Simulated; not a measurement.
# B2O (triplet): correlated methods under varied settings at a displaced geometry (v1)

What do other methods and options give for B2O (triplet) at this geometry, and how long do they take?

The runs use an electronic-structure code, Gaussian basis; the settings change from run to run.

26 further runs of the same task are left out: 9 for a known fault of the program, 1 for a mislabelled method, 7 that didn't finish, 9 set aside as unsound or not needed.

**1. The system**

The geometry is a PBE0/def2-TZVP stationary point (not a proven minimum) with its atoms shifted at random (size 0.040 Å).

3 atoms, charge 0, spin multiplicity 3.

Atoms are counted from 1 here; the program's logs count them from 0.

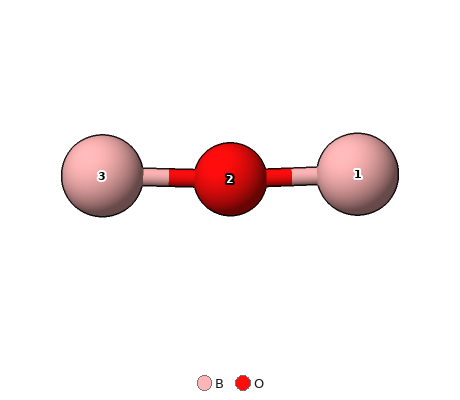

The geometry (boron pink, oxygen red); atoms are numbered from 1 in the order of the file.

**2. BCCD on ROHF/6-31G***

Input file in.yaml:

```yaml
crystal:
  periodic: [false, false, false]
  atoms:
    - {symbol: B, position_ang: [-0.015433, -0.009008, 1.342140]}
    - {symbol: O, position_ang: [-0.016266, -0.025151, 0.001887]}
    - {symbol: B, position_ang: [0.031698, 0.034159, -1.344027]}
basis:
  gaussian: {orbitals: "6-31G*"}
magnetization: {spin_polarized: false, initial_magnetization: 2}
correlation: {method: bccd, electrons: valence}
scf: {omitted_lower_state_checks: [cluster_reference]}
output: {forces: true}
```

Launch:

```console
> dft run in.yaml --threads 1 --pin off --events-out ev --progress --plain --max-ram 2393MiB
```

Log, cut to the lines that bear on the results:

```text
Functional definition: HF
  name "HF"
  cite "Fock, Z. Phys. 61, 126 (1930) doi:10.1007/BF01340294"
  parent pbe
[...]
407 factors; integrals over basis functions are off by at most 1.2e-3 eV
[...]
mean field -3376.61174002 eV, -124.0881926960 hartree, gradient 1.0e-10 eV, S^2 2.000000; 12 other end points of the search recorded, 0 dependent functions left out
3 core orbitals not correlated: weight in the atoms' cores, before any rotation towards them, 1.000 or more for the frozen orbitals, at most 0.000 for the correlated occupied ones
reference -3376.61174002 eV, -124.0881926960 hartree; 7, 5 occupied and 35, 37 virtual orbitals, 407 factors
second order -7.25231109 eV of doubles, -0.02435224 eV of singles
cycle   1  -7.44310914 eV  change   -1.7e-1 eV  update   9.6e-2
[...]
cycle  10  -7.84044060 eV  change    1.2e-9 eV  update   1.0e-9
[...]
Total energy: -3384.45218062 eV, -124.3763235737 hartree
Atom 0 at    -0.015433    -0.009008     1.342140 Å, force    -0.013834    -0.032712    -1.019798 eV/Å
Atom 1 at    -0.016266    -0.025151     0.001887 Å, force     0.030678     0.057627     0.916020 eV/Å
Atom 2 at     0.031698     0.034159    -1.344027 Å, force    -0.016843    -0.024916     0.103778 eV/Å
Dipole moment:     0.009235     0.009373    -0.443813 e Å
Checks for a lower state left out: cluster_reference
```

Wall time 7 s (1 thread of Intel Xeon 6975P-C, shared host).

From the report: correlation -7.8404 eV; largest double amplitude 0.10.

**3. MP2 on ROHF/cc-pVDZ**

Input file in.yaml:

```yaml
crystal:
  periodic: [false, false, false]
  atoms:
    - {symbol: B, position_ang: [-0.015433, -0.009008, 1.342140]}
    - {symbol: O, position_ang: [-0.016266, -0.025151, 0.001887]}
    - {symbol: B, position_ang: [0.031698, 0.034159, -1.344027]}
basis:
  gaussian: {orbitals: cc-pVDZ, fitting: {mean_field: def2-universal-jkfit}}
magnetization: {spin_polarized: false, initial_magnetization: 2}
correlation: {method: mp2, electrons: all}
```

Launched as before.

Log, cut to the lines that bear on the results:

```text
Functional definition: HF
  name "HF"
  cite "Fock, Z. Phys. 61, 126 (1930) doi:10.1007/BF01340294"
  parent pbe
[...]
227 factors; integrals over basis functions are off by at most 8.9e-2 eV
[...]
mean field -3376.84505172 eV, -124.0967667428 hartree, gradient 2.0e-10 eV, S^2 2.000000; 12 other end points of the search recorded, 0 dependent functions left out
[...]
reference -3376.84505172 eV, -124.0967667428 hartree; 10, 8 occupied and 32, 34 virtual orbitals, 227 factors
second order -7.50918166 eV of doubles, -0.02539972 eV of singles
Total energy: -3384.37963310 eV, -124.3736575017 hartree
```

Run time: 1.4 s. Hardware: 1 thread of Intel Xeon 6975P-C, shared host.

**4. HF/cc-pVDZ**

in.yaml, as its differences from that of step 3:

```diff
@@ -7,4 +7,6 @@
 basis:
-  gaussian: {orbitals: cc-pVDZ, fitting: {mean_field: def2-universal-jkfit}}
+  gaussian: {orbitals: cc-pVDZ}
 magnetization: {spin_polarized: false, initial_magnetization: 2}
-correlation: {method: mp2, electrons: all}
+hamiltonian: {xc: hf}
+accuracy: high
+output: {forces: true, orbitals: {seedname: orbitals}}
```

Same command.

Log, cut to the lines that bear on the results:

```text
Functional definition: HF
  name "HF"
  cite "Fock, Z. Phys. 61, 126 (1930) doi:10.1007/BF01340294"
  parent pbe
[...]
828 factors; integrals over basis functions are off by at most 3.4e-9 eV
[...]
mean field -3376.84609322 eV, -124.0968050174 hartree, gradient 9.3e-9 eV, S^2 2.000000; 4 other end points of the search recorded, 0 dependent functions left out
[...]
reference -3376.84609322 eV, -124.0968050174 hartree; 10, 8 occupied and 32, 34 virtual orbitals, 828 factors
Total energy: -3376.84609322 eV, -124.0968050174 hartree
Atom 0 at    -0.015433    -0.009008     1.342140 Å, force     0.001989    -0.020398    -2.118255 eV/Å
Atom 1 at    -0.016266    -0.025151     0.001887 Å, force    -0.007244     0.012877     2.173321 eV/Å
Atom 2 at     0.031698     0.034159    -1.344027 Å, force     0.005254     0.007521    -0.055066 eV/Å
Dipole moment:     0.010094     0.009916    -0.514670 e Å
```

Run time: 1.2 s. Hardware: 1 thread of Intel Xeon 6975P-C, shared host.

**5. BCCD(T)/6-31G***

Input file in.yaml:

```yaml
crystal:
  periodic: [false, false, false]
  atoms:
    - {symbol: B, position_ang: [-0.015433, -0.009008, 1.342140]}
    - {symbol: O, position_ang: [-0.016266, -0.025151, 0.001887]}
    - {symbol: B, position_ang: [0.031698, 0.034159, -1.344027]}
basis:
  gaussian: {orbitals: "6-31G*"}
magnetization: {spin_polarized: true, initial_magnetization: 2}
hamiltonian: {xc: {name: PBE0}}
correlation: {method: bccd_t, electrons: valence}
output: {forces: true}
```

Launched as before.

Log, cut to the lines that bear on the results:

```text
Functional definition: PBE0
  name "PBE0"
  cite "Adamo & Barone, J. Chem. Phys. 110, 6158 (1999) doi:10.1063/1.478522"
  cite "Perdew, Burke & Ernzerhof, Phys. Rev. Lett. 77, 3865 (1996) doi:10.1103/PhysRevLett.77.3865"
  parent pbe
[...]
407 factors; integrals over basis functions are off by at most 1.2e-3 eV
[...]
mean field -3389.79599851 eV, -124.5727052590 hartree, gradient 2.8e-10 eV, S^2 2.005832; 4 other end points of the search recorded, 0 dependent functions left out
3 core orbitals not correlated: weight in the atoms' cores, before any rotation towards them, 1.000 or more for the frozen orbitals, at most 0.000 for the correlated occupied ones
reference -3376.05779542 eV, -124.0678356075 hartree; 7, 5 occupied and 35, 37 virtual orbitals, 407 factors
second order -7.90025977 eV of doubles, -0.32569516 eV of singles
cycle   1  -7.90841222 eV  change    3.2e-1 eV  update   1.0e-1
[...]
cycle  10  -8.34231730 eV  change  -8.9e-10 eV  update  7.4e-10
perturbative correction -0.31789072 eV, -0.0116822686 hartree
[...]
Total energy: -3384.71800345 eV, -124.3860923825 hartree
Atom 0 at    -0.015433    -0.009008     1.342140 Å, force    -0.009632    -0.022804    -0.712637 eV/Å
Atom 1 at    -0.016266    -0.025151     0.001887 Å, force     0.019516     0.037872     0.692055 eV/Å
Atom 2 at     0.031698     0.034159    -1.344027 Å, force    -0.009884    -0.015068     0.020582 eV/Å
Dipole moment:     0.006291     0.005205    -0.408742 e Å
```

Wall time 12 s (1 thread of Intel Xeon 6975P-C, shared host); peak memory 0.25 GiB.

From the report: ⟨S²⟩ of the determinant 2.006 (pure triplet: 2.00); correlation -8.6602 eV; largest double amplitude 0.10.

**6. BCCD(T) on UHF/cc-pVDZ**

in.yaml, as its differences from that of step 5:

```diff
@@ -7,6 +7,5 @@
 basis:
-  gaussian: {orbitals: "6-31G*"}
+  gaussian: {orbitals: cc-pVDZ}
 magnetization: {spin_polarized: true, initial_magnetization: 2}
-hamiltonian: {xc: {name: PBE0}}
-correlation: {method: bccd_t, electrons: valence}
+correlation: {method: bccd_t, electrons: all}
 output: {forces: true}
```

Same command.

Log, cut to the lines that bear on the results:

```text
Functional definition: HF
  name "HF"
  cite "Fock, Z. Phys. 61, 126 (1930) doi:10.1007/BF01340294"
  parent pbe
[...]
393 factors; integrals over basis functions are off by at most 6.8e-4 eV
[...]
mean field -3376.88628099 eV, -124.0982818906 hartree, gradient 4.1e-10 eV, S^2 2.005435; 21 other end points of the search recorded, 0 dependent functions left out
determinant -3376.88628099 eV, -124.0982818906 hartree, with singles and doubles -3384.97767893 eV, -124.3956352806 hartree
determinant -3376.88590659 eV, -124.0982681318 hartree, with singles and doubles -3384.97804853 eV, -124.3956488630 hartree
determinant -3376.86828657 eV, -124.0976206081 hartree, with singles and doubles -3384.96837054 eV, -124.3952932032 hartree
determinant -3376.86790573 eV, -124.0976066122 hartree, with singles and doubles -3384.96875638 eV, -124.3953073826 hartree
[...]
determinant -3375.12005986 eV, -124.0333744613 hartree, with singles and doubles -3384.74942378 eV, -124.3872470583 hartree
determinant -3375.11657076 eV, -124.0332462391 hartree, with singles and doubles -3384.74758424 eV, -124.3871794565 hartree
reference -3375.12005986 eV, -124.0333744613 hartree; 10, 8 occupied and 32, 34 virtual orbitals, 393 factors
second order -9.05844127 eV of doubles, -0.00000000 eV of singles
cycle   1  -9.60401575 eV  change    2.5e-2 eV  update   1.4e-2
[...]
cycle  20  -9.59214012 eV  change   -9.9e-7 eV  update   8.5e-7
perturbative correction -0.65927787 eV, -0.0242280147 hartree
WARN: these amplitudes may be one of several solutions (largest doubles amplitude 0.33, level shift 6.64 eV)
[...]
Total energy: -3385.37147785 eV, -124.4101071236 hartree
Atom 0 at    -0.015433    -0.009008     1.342140 Å, force    -0.007015    -0.009389     0.132432 eV/Å
Atom 1 at    -0.016266    -0.025151     0.001887 Å, force     0.019451     0.026964    -0.283055 eV/Å
Atom 2 at     0.031698     0.034159    -1.344027 Å, force    -0.012436    -0.017575     0.150623 eV/Å
Dipole moment:    -0.001282    -0.001918     0.005883 e Å
```

Wall time 23 s (1 thread of Intel Xeon 6975P-C, shared host); peak memory 0.28 GiB.

From the report: ⟨S²⟩ of the determinant 2.085 (pure triplet: 2.00); correlation -10.2514 eV; largest double amplitude 0.33. The report flags that the cluster equations may have other roots.

**7. BCCD(T) on ROHF/6-31G**

in.yaml, as its differences from that of step 6:

```diff
@@ -7,5 +7,6 @@
 basis:
-  gaussian: {orbitals: cc-pVDZ}
-magnetization: {spin_polarized: true, initial_magnetization: 2}
+  gaussian: {orbitals: 6-31G}
+magnetization: {spin_polarized: false, initial_magnetization: 2}
 correlation: {method: bccd_t, electrons: all}
+scf: {lower_state_search: off}
 output: {forces: true}
```

Launched as before.

Log, cut to the lines that bear on the results:

```text
Functional definition: HF
  name "HF"
  cite "Fock, Z. Phys. 61, 126 (1930) doi:10.1007/BF01340294"
  parent pbe
[...]
327 factors; integrals over basis functions are off by at most 8.5e-5 eV
[...]
mean field -3375.47213260 eV, -124.0463128958 hartree, gradient 1.2e-10 eV, S^2 2.000000; 1 other end points of the search recorded, 0 dependent functions left out
reference -3375.47213260 eV, -124.0463128958 hartree; 10, 8 occupied and 17, 19 virtual orbitals, 327 factors
second order -4.90212375 eV of doubles, -0.01997946 eV of singles
cycle   1  -5.00455880 eV  change   -8.2e-2 eV  update   9.7e-2
[...]
cycle  10  -5.41189245 eV  change    1.4e-9 eV  update   1.5e-9
perturbative correction -0.23328605 eV, -0.0085731041 hartree
[...]
Total energy: -3381.11731110 eV, -124.2537693792 hartree
Atom 0 at    -0.015433    -0.009008     1.342140 Å, force    -0.024250    -0.029222     0.749415 eV/Å
Atom 1 at    -0.016266    -0.025151     0.001887 Å, force     0.001736     0.009037     0.572956 eV/Å
Atom 2 at     0.031698     0.034159    -1.344027 Å, force     0.022513     0.020185    -1.322371 eV/Å
Dipole moment:     0.010637     0.012430    -0.363767 e Å
Checks for a lower state left out: starts, cluster_reference, orbital_swaps, neighbouring_geometries, increment
```

Wall time 3.5 s (1 thread of Intel Xeon 6975P-C, shared host).

From the report: correlation -5.6452 eV; largest double amplitude 0.12.

**8. BCCD(T) on UHF/6-31G**

in.yaml, as its differences from that of step 7:

```diff
@@ -8,5 +8,4 @@
   gaussian: {orbitals: 6-31G}
-magnetization: {spin_polarized: false, initial_magnetization: 2}
-correlation: {method: bccd_t, electrons: all}
-scf: {lower_state_search: off}
+magnetization: {spin_polarized: true, initial_magnetization: 2}
+correlation: {method: bccd_t, electrons: valence}
 output: {forces: true}
```

The command is unchanged.

Log, cut to the lines that bear on the results:

```text
Functional definition: HF
  name "HF"
  cite "Fock, Z. Phys. 61, 126 (1930) doi:10.1007/BF01340294"
  parent pbe
[...]
327 factors; integrals over basis functions are off by at most 8.5e-5 eV
[...]
mean field -3375.50687979 eV, -124.0475898316 hartree, gradient 2.0e-10 eV, S^2 2.005532; 21 other end points of the search recorded, 0 dependent functions left out
determinant -3375.50687979 eV, -124.0475898316 hartree, with singles and doubles -3380.80281247 eV, -124.2422117680 hartree
determinant -3375.50651828 eV, -124.0475765462 hartree, with singles and doubles -3380.80293222 eV, -124.2422161687 hartree
determinant -3375.49091444 eV, -124.0470031159 hartree, with singles and doubles -3380.79432919 eV, -124.2419000130 hartree
determinant -3375.49055253 eV, -124.0469898158 hartree, with singles and doubles -3380.79444861 eV, -124.2419044015 hartree
[...]
3 core orbitals not correlated: weight in the atoms' cores, before any rotation towards them, 1.000 or more for the frozen orbitals, at most 0.000 for the correlated occupied ones
reference -3375.50651828 eV, -124.0475765462 hartree; 7, 5 occupied and 17, 19 virtual orbitals, 327 factors
second order -4.80869313 eV of doubles, -0.00000000 eV of singles
cycle   1  -5.29189058 eV  change    2.4e-2 eV  update   2.0e-2
[...]
cycle  18  -5.28697738 eV  change   -1.1e-7 eV  update   1.2e-6
perturbative correction -0.23152912 eV, -0.0085085383 hartree
[...]
Total energy: -3381.02502478 eV, -124.2503779196 hartree
Atom 0 at    -0.015433    -0.009008     1.342140 Å, force    -0.016223    -0.016621     0.765531 eV/Å
Atom 1 at    -0.016266    -0.025151     0.001887 Å, force    -0.014644    -0.016376     0.567203 eV/Å
Atom 2 at     0.031698     0.034159    -1.344027 Å, force     0.030866     0.032997    -1.332734 eV/Å
Dipole moment:     0.007818     0.008070    -0.363518 e Å
```

Wall time 3.5 s (1 thread of Intel Xeon 6975P-C, shared host).

From the report: ⟨S²⟩ of the determinant 2.006 (pure triplet: 2.00); correlation -5.5185 eV; largest double amplitude 0.13.

**9. CCSDT on ROHF/STO-3G**

Input file in.yaml:

```yaml
crystal:
  periodic: [false, false, false]
  atoms:
    - {symbol: B, position_ang: [-0.015433, -0.009008, 1.342140]}
    - {symbol: O, position_ang: [-0.016266, -0.025151, 0.001887]}
    - {symbol: B, position_ang: [0.031698, 0.034159, -1.344027]}
basis:
  gaussian: {orbitals: STO-3G}
magnetization: {spin_polarized: false, initial_magnetization: 2}
correlation: {method: ccsdt, electrons: outside_noble_gas}
```

Same command.

Log, cut to the lines that bear on the results:

```text
Functional definition: HF
  name "HF"
  cite "Fock, Z. Phys. 61, 126 (1930) doi:10.1007/BF01340294"
  parent pbe
[...]
249 factors; integrals over basis functions are off by at most 4.5e-8 eV
[...]
mean field -3330.62712614 eV, -122.3982893054 hartree, gradient 1.4e-10 eV, S^2 2.000000; 14 other end points of the search recorded, 0 dependent functions left out
[...]
determinant -3330.62712614 eV, -122.3982893054 hartree, with singles and doubles -3333.88388417 eV, -122.5179729555 hartree
determinant -3330.62695186 eV, -122.3982829007 hartree, with singles and doubles -3333.88481124 eV, -122.5180070248 hartree
determinant -3330.59838843 eV, -122.3972332142 hartree, with singles and doubles -3333.87024965 eV, -122.5174718961 hartree
determinant -3330.59816681 eV, -122.3972250696 hartree, with singles and doubles -3333.87117699 eV, -122.5175059753 hartree
[...]
determinant -3330.59838843 eV, -122.3972332142 hartree, with singles and doubles -3333.91853979 eV, -122.5192465262 hartree
determinant -3330.59816681 eV, -122.3972250696 hartree, with singles and doubles -3333.91976640 eV, -122.5192916031 hartree
determinant -3328.10496128 eV, -122.3056014565 hartree, with singles and doubles -3333.89032389 eV, -122.5182096109 hartree
determinant -3328.10158786 eV, -122.3054774858 hartree, with singles and doubles -3333.88835350 eV, -122.5181372003 hartree
[...]
3 core orbitals not correlated: weight in the atoms' cores, before any rotation towards them, 1.000 or more for the frozen orbitals, at most 0.000 for the correlated occupied ones
reference -3330.59838843 eV, -122.3972332142 hartree; 7, 5 occupied and 5, 7 virtual orbitals, 249 factors
second order -2.58373956 eV of doubles, -0.01820388 eV of singles
cycle   1  -2.77051884 eV  change   -1.7e-1 eV  update   1.2e-1
[...]
cycle  31  -3.70188660 eV  change    6.2e-7 eV  update   2.8e-7
WARN: these amplitudes may be one of several solutions (largest doubles amplitude 0.58, level shift 0.00 eV)
Total energy: -3334.30027503 eV, -122.5332750375 hartree
```

It took 1.6 s on 1 thread of Intel Xeon 6975P-C, shared host.

From the report: correlation -3.7019 eV; T1 0.090; largest double amplitude 0.58. The report flags that the cluster equations may have other roots.

**10. BCCD(T) on UHF/STO-3G**

in.yaml, as its differences from that of step 9:

```diff
@@ -8,3 +8,3 @@
   gaussian: {orbitals: STO-3G}
-magnetization: {spin_polarized: false, initial_magnetization: 2}
-correlation: {method: ccsdt, electrons: outside_noble_gas}
+magnetization: {spin_polarized: true, initial_magnetization: 2}
+correlation: {method: bccd_t, electrons: outside_noble_gas, diis_vectors: 1}
```

Launched as before.

Log, cut to the lines that bear on the results:

```text
Functional definition: HF
  name "HF"
  cite "Fock, Z. Phys. 61, 126 (1930) doi:10.1007/BF01340294"
  parent pbe
[...]
200 factors; integrals over basis functions are off by at most 4.9e-5 eV
[...]
mean field -3330.67718350 eV, -122.4001288794 hartree, gradient 1.6e-6 eV, S^2 2.071889; 24 other end points of the search recorded, 0 dependent functions left out
determinant -3330.67718350 eV, -122.4001288794 hartree, with singles and doubles -3333.88299067 eV, -122.5179401200 hartree
determinant -3330.67402905 eV, -122.4000129557 hartree, with singles and doubles -3333.88257230 eV, -122.5179247454 hartree
determinant -3330.67362347 eV, -122.3999980509 hartree, with singles and doubles -3333.88601871 eV, -122.5180513986 hartree
determinant -3330.65163533 eV, -122.3991900015 hartree, with singles and doubles -3333.86871974 eV, -122.5174156731 hartree
[...]
determinant -3330.64648419 eV, -122.3990007006 hartree, with singles and doubles -3333.92025967 eV, -122.5193097306 hartree
determinant -3328.64126884 eV, -122.3253103959 hartree, with singles and doubles -3333.90453719 eV, -122.5187319402 hartree
determinant -3328.63715222 eV, -122.3251591127 hartree, with singles and doubles -3333.90240060 eV, -122.5186534219 hartree
3 core orbitals not correlated: weight in the atoms' cores, before any rotation towards them, 1.000 or more for the frozen orbitals, at most 0.000 for the correlated occupied ones
reference -3330.67718350 eV, -122.4001288794 hartree; 7, 5 occupied and 5, 7 virtual orbitals, 200 factors
second order -2.55243067 eV of doubles, -0.00000000 eV of singles
cycle   1  -3.24831876 eV  change    4.7e-3 eV  update   3.6e-2
[...]
cycle  88  -3.21605776 eV  change    1.6e-6 eV  update   2.6e-6
perturbative correction -0.30387128 eV, -0.0111670634 hartree
Total energy: -3334.19711254 eV, -122.5294838858 hartree
```

It took 1.3 s on 1 thread of Intel Xeon 6975P-C, shared host.

From the report: ⟨S²⟩ of the determinant 2.072 (pure triplet: 2.00); correlation -3.5199 eV; largest double amplitude 0.21.

**11. The runs in one table**

 † marks a result that the program doubts.

```csv
level,correlated,functions,energy (eV),time
BCCD on ROHF/6-31G*,valence,45,-3384.4522,7 s
MP2 on ROHF/cc-pVDZ,all,42,-3384.3796,1.4 s
HF/cc-pVDZ,,42,-3376.8461,1.2 s
BCCD(T)/6-31G* (on PBE0 orbitals),valence,45,-3384.7180,12 s
BCCD(T) on UHF/cc-pVDZ †,all,42,-3385.3715,23 s
BCCD(T) on ROHF/6-31G,all,27,-3381.1173,3.5 s
BCCD(T) on UHF/6-31G,valence,27,-3381.0250,3.5 s
CCSDT on ROHF/STO-3G †,outside noble gas,15,-3334.3003,1.6 s
BCCD(T) on UHF/STO-3G,outside noble gas,15,-3334.1971,1.3 s
```

**12. Outcome**

| quantity | value |
| --- | --- |
| runs | 9 |
| quickest | HF/cc-pVDZ, 1.2 s |
| slowest | BCCD(T) on UHF/cc-pVDZ †, 23 s |

Total energies in different bases, with other cores or another treatment of relativity can't be set against each other. BCCD(T) on UHF/cc-pVDZ † took 19 times as long as HF/cc-pVDZ; the jobs differ in more than the method.
